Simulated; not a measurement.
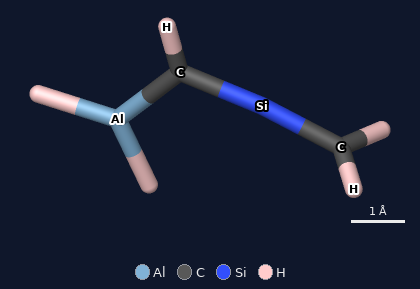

Fig. 1: The structure (stick view, seen at a tilt). Sticks mark near contacts. Bond lengths as drawn: Al–C 1.90 Å, Al–H 1.59 Å, C–H 1.08 to 1.09 Å and C–Si 1.69 Å.

**Single-point calculation of C2H5AlSi**

C2H5AlSi, computed with RKS PBE-D4/def2-TZVPP.

The geometry comes from this level: PBE0-D4/def2-TZVP.

Input file
```yaml
crystal:
  periodic: [false, false, false]
  atoms:
    - {symbol: Al, position_ang: [0.239141, 1.942946, -0.909358]}
    - {symbol: C, position_ang: [0.725413, 0.108089, -1.064835]}
    - {symbol: C, position_ang: [-0.625109, -1.748705, 1.407254]}
    - {symbol: Si, position_ang: [0.091606, -0.906128, 0.135979]}
    - {symbol: H, position_ang: [0.743745, 3.026051, -1.951953]}
    - {symbol: H, position_ang: [-0.695623, 2.317604, 0.318357]}
    - {symbol: H, position_ang: [1.353307, -0.320969, -1.839914]}
    - {symbol: H, position_ang: [-1.596816, -2.212512, 1.293745]}
    - {symbol: H, position_ang: [-0.099123, -1.906822, 2.340306]}
basis:
  gaussian: {orbitals: def2-TZVPP}
hamiltonian: {xc: pbe, dispersion: d4}
```

Launch command:
```bash
dft run in.yaml --threads 2 --pin off --events-out ev --progress --plain --max-ram 4352MiB
```

Log
```
Functional definition: PBE
  name "PBE"
  cite "Perdew, Burke & Ernzerhof, Phys. Rev. Lett. 77, 3865 (1996) doi:10.1103/PhysRevLett.77.3865"
  parent pbe
  parameter kappa = 0.804
  parameter beta = 0.06672455060314922
  exchange = pbe_x(kappa = kappa, mu = beta*pi^2/3)
  correlation = pbe_c(beta = beta)
1212 factors; their error is unknown
mean field evaluation 1: about -16592.6163 eV, gradient 1.0e2 eV
mean field evaluation 2: about -16546.8290 eV, gradient 1.4e2 eV
mean field evaluation 4: about -16616.0615 eV, gradient 2.1e1 eV
mean field evaluation 8: about -16617.3402 eV, gradient 8.4e-2 eV
mean field evaluation 16: about -16617.3125 eV, gradient 4.5e-5 eV
mean field -16617.31249944 eV, -610.6749707354 hartree, gradient 4.5e-5 eV, S^2 0.000000; 0 other end points of the search recorded, 0 dependent functions left out
reference -16617.31254717 eV, -610.6749724894 hartree; 22, 22 occupied and 194, 194 virtual orbitals, 1212 factors
Total energy: -16617.51273290 eV, -610.6823291795 hartree
```

Summary

| quantity | value |
| --- | --- |
| outcome | converged |
| total energy | −16617.5127 eV |
| mean-field energy | −16617.3125 eV |
| dispersion energy | −0.2002 eV |
| SCF solution under orbital rotations | stable |
| hardware | 2 threads of Arm Neoverse V2, 23 GiB of memory available, shared host |
| wall time | 2.2 s (CPU time 4.1 s) |
| peak memory | 0.24 GiB |
